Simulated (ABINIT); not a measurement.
VBiO4 (Clinobisvanite), treated twice.

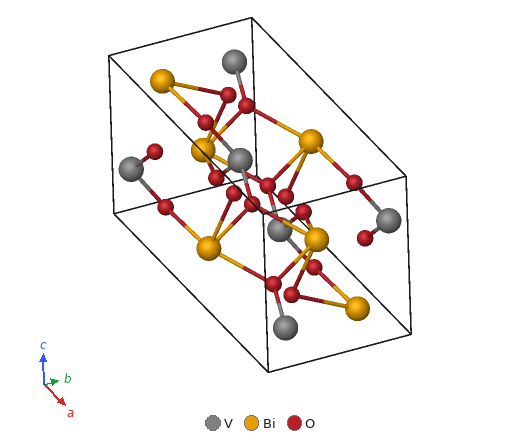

The structure (vanadium grey, bismuth orange, oxygen red). Some periodic images of atoms are drawn too.

```xyz
12
Lattice="3.6236 -5.8486 0.0000 3.6236 5.8486 0.0000 -3.5500 0.0000 3.6474" Properties=species:S:1:pos:R:3 pbc="T T T"
V     0.9611   -4.3280    2.7355
V     2.7361    4.3280    0.9118
Bi    0.9611    1.5616    2.7355
Bi    2.7361   -1.5616    0.9118
O     2.4175   -3.4132    2.3300
O    -0.4954   -3.4132    3.1411
O     1.2796    3.4132    1.3174
O     4.1926    3.4132    0.5063
O     2.3896   -0.5930    3.2082
O    -0.4675   -0.5930    2.2628
O     1.3076    0.5930    0.4391
O     4.1646    0.5930    1.3846
```

The cell and positions come from the Crystallography Open Database and are kept as given unless a step says otherwise. Spin-orbit coupling is left out unless a run names it.

The first (ABINIT, G0W0 on LDA, norm-conserving files, 2×2×4 mesh, 143 bands, screening to 89.8 eV, Godby-Needs plasmon pole) moved the gap on the mesh from 2.32 eV to 3.71 eV.

Q: What gap does the second give (ABINIT, evGW0 on LDA, norm-conserving files, 2×2×4 mesh, 143 bands, screening to 89.8 eV, Godby-Needs plasmon pole, carried to self-consistency)?

3.99 eV, that is +0.28 eV from the first. Updating the levels in G widens the gap a little.

The 2×2×4 mesh is coarse for this cell, which bears on the long-range parts of exchange and screening.

Where an edge is built on 6p states of lead, bismuth or thallium, scalar-relativistic gaps usually stand too wide, by a few tenths to over one eV.

Measured cost of this study's runs, whether or not they are used above (ABINIT, LDA, VBiO4, 12 atoms, cutoff 42 Ha), all on 4 MPI ranks of Arm Neoverse V2, shared host:

| run | k-mesh | bands | screening cutoff | frequencies | runs | wall time |
| --- | --- | --- | --- | --- | --- | --- |
| SCF | 4×4×4 | – | – | – | 1 | 7.1 min |
| states at fixed density | 2×2×4 | 157 | – | – | 1 | 4.2 min |
| screening | 2×2×4 | 143 | 3.3 Ha | plasmon pole | 1 | 4.7 min |
| G0W0 self-energy | 2×2×4 | 143 | 3.3 Ha | plasmon pole | 1 | 34 s |
| evGW0 self-energy, one cycle | 2×2×4 | 143 | 3.3 Ha | plasmon pole | 3 | 10 min each |

Each time is that of one step. Some steps read the files of earlier runs, which need not all be listed here.

[Paths, hosts, dates, memory and timing lines, banners, echoed tables and standing remarks are left out of the program output.]

[Logs are printed without paths, hosts, clocks, repeated set-up lines and the standing remarks that a program may print on its own settings, such as how far it seeks lower states.]

[Runs of the session that timed out or met a known fault of the program may be left out.]

[Hosts, paths, dates, database ids (printed as entryN), source tags and the programs' standing remarks are cut or masked in the printed files.]

[G0W0 gaps are taken among the corrected bands and points alone; a level outside them can change the order at an edge.]

[Where the unnamed code stands beside ABINIT at settings called matched, ABINIT's density can come from a denser mesh and the files from another edition; pairs whose starting gaps differed by over 0.03 eV were left out, so agreement reads better than it is.]
